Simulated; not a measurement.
Run report: CH5LiNSi (charge +1), single-point calculation

CH5LiNSi, charge +1, computed with RHF-CCSD(T), frozen core/def2-TZVPP.

The geometry comes from this level: PBE0-D4/def2-TZVP.

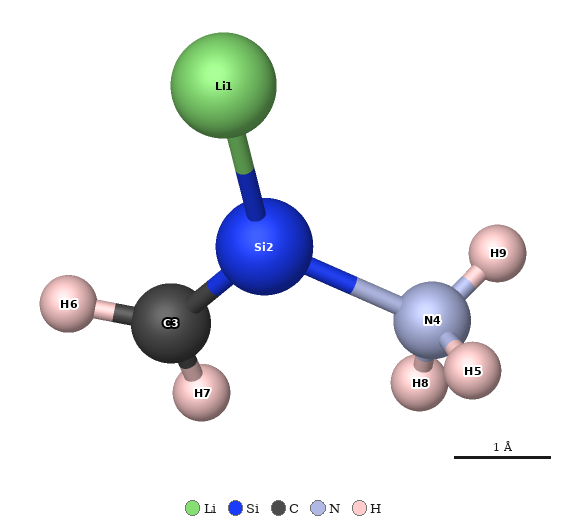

*The input geometry (ball-and-stick view, seen at a tilt; atoms are numbered from 1 in the order of the input). Sticks mark near contacts.*

Bond lengths as drawn: C–H 1.09 Å, C–Si 1.71 Å, H–N 1.02 Å, Li–Si 2.51 Å and N–Si 1.96 Å.

**The input**
```yaml
crystal:
  periodic: [false, false, false]
  atoms:
    - {symbol: Li, position_ang: [-2.146918, 0.933555, -2.207613]}
    - {symbol: Si, position_ang: [-0.644668, 0.187412, -0.341136]}
    - {symbol: C, position_ang: [-0.164640, 0.851290, 1.159761]}
    - {symbol: N, position_ang: [0.353765, -1.500261, -0.290471]}
    - {symbol: H, position_ang: [1.027215, -1.592252, -1.048936]}
    - {symbol: H, position_ang: [-0.549926, 1.821238, 1.463229]}
    - {symbol: H, position_ang: [0.508676, 0.412748, 1.891971]}
    - {symbol: H, position_ang: [0.874425, -1.532792, 0.585723]}
    - {symbol: H, position_ang: [-0.245800, -2.323020, -0.319515]}
basis:
  gaussian: {orbitals: def2-TZVPP}
total_charge: 1
correlation: {method: ccsd_t}
```

Machine: 2 threads of Arm Neoverse V2, 23 GiB of memory available, shared host.

Launch command:
```bash
dft run in.yaml --threads 2 --pin off --events-out ev --progress --plain --max-ram 4352MiB
```

**Output**
```
Functional definition: HF
  name "HF"
  cite "Fock, Z. Phys. 61, 126 (1930) doi:10.1007/BF01340294"
  parent pbe
  exchange = exact_x
  correlation = 0
1151 factors; integrals over basis functions are off by at most 9.2e-4 eV
mean field evaluation 1: about -10642.2848 eV, gradient 6.1e1 eV
mean field evaluation 2: about -10642.4425 eV, gradient 6.1e1 eV
mean field evaluation 4: about -10651.6264 eV, gradient 4.8e0 eV
mean field evaluation 8: about -10651.7651 eV, gradient 5.9e-1 eV
mean field evaluation 16: about -10651.7683 eV, gradient 2.7e-6 eV
mean field -10651.76829461 eV, -391.4452647990 hartree, gradient 2.6e-6 eV, S^2 0.000000; 0 other end points of the search recorded, 0 dependent functions left out; unrestricted orbitals would lower it
7 core orbitals not correlated: weight in the atoms' cores, before any rotation towards them, 1.000 or more for the frozen orbitals, at most 0.000 for the correlated occupied ones
reference -10651.76829461 eV, -391.4452647990 hartree; 10, 10 occupied and 176, 176 virtual orbitals, 1151 factors
second order -14.59141035 eV of doubles, -0.00000000 eV of singles
cycle   1  -15.14700797 eV  change   -5.6e-1 eV  update   8.6e-2
cycle   2  -15.54990173 eV  change   -4.0e-1 eV  update   2.9e-2
cycle   3  -15.62655533 eV  change   -7.7e-2 eV  update   1.3e-2
cycle   4  -15.62052152 eV  change    6.0e-3 eV  update   3.7e-3
cycle   5  -15.62079790 eV  change   -2.8e-4 eV  update   1.3e-3
cycle   6  -15.62115451 eV  change   -3.6e-4 eV  update   4.9e-4
cycle   7  -15.62108155 eV  change    7.3e-5 eV  update   2.2e-4
cycle   8  -15.62106855 eV  change    1.3e-5 eV  update   9.7e-5
cycle   9  -15.62108549 eV  change   -1.7e-5 eV  update   3.7e-5
cycle  10  -15.62107157 eV  change    1.4e-5 eV  update   1.3e-5
```

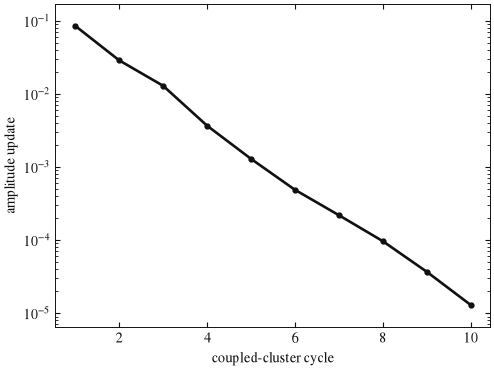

*Convergence of the coupled-cluster equations: amplitude update against the coupled-cluster cycle.*

The residual falls at every step.

```
perturbative correction -0.65001659 eV, -0.0238876690 hartree
Total energy: -10668.03938277 eV, -392.0432162599 hartree
```

**Summary**

- outcome: converged
- total energy: −10668.0394 eV
- mean-field energy: −10651.7683 eV
- CCSD correlation: −15.6211 eV
- (T) correction: −0.6500 eV
- T1 diagnostic: 0.012
- SCF solution under orbital rotations: stable within restricted orbitals
- wall time: 51 s (CPU time 100 s)
- peak memory: 2.1 GiB
